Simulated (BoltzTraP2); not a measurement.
# CuCl: Seebeck coefficient across the gap

Nantokite (CuCl) in the cubic space group F4̄3m; a = 5.406 Å. Bands from the unnamed code with PBEsol, interpolated and summed by BoltzTraP2 with a constant relaxation time.

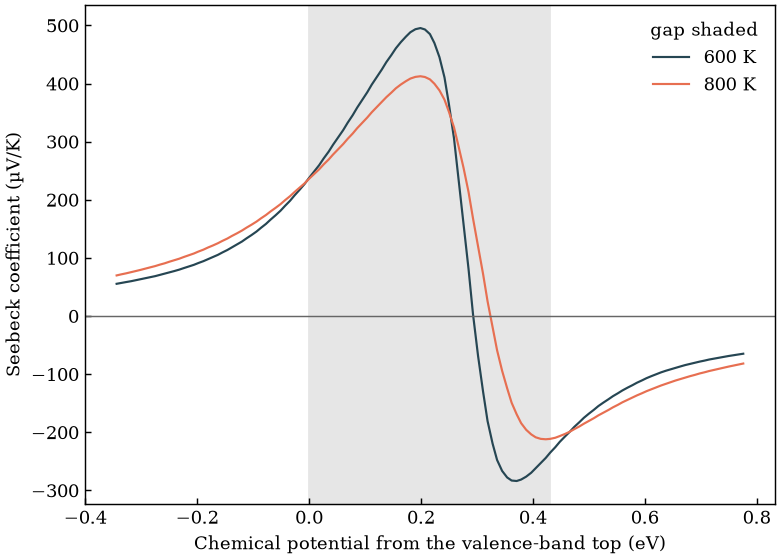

At 600 K S reaches 495 µV/K on the hole side of the gap and −284 µV/K on the electron side. It passes through zero at 0.29 eV, where the parts of holes and electrons cancel. The rule of Goldsmid and Sharp, E_g ≈ 2e|S|T at the largest |S|, gives 0.59 eV; the gap of these bands is 0.43 eV. The rule is rough where one side conducts better than the other, as here. The gap of these bands, 0.43 eV, lies far below the measured one of about 3.4 eV, and all the peaks hang on the gap.

Values given without a source come from calculations.

Wall times in the study that this comes from, which may hold more runs than are used here (PBEsol, CuCl, 2 atoms), all on 4 threads of Arm Neoverse V2, shared host:

| program | run | k-mesh | cutoff | dense mesh | wall time |
| --- | --- | --- | --- | --- | --- |
| unnamed code | SCF | 12×12×12 | 420 eV | – | 1.6 s |
| unnamed code | SCF, dense-mesh levels and bands, from a saved state | 12×12×12 | 420 eV | 22×22×22 | 5.9 s |
| BoltzTraP2 | BoltzTraP2 interpolation and integration | – | – | 22×22×22 | 4.5 s |
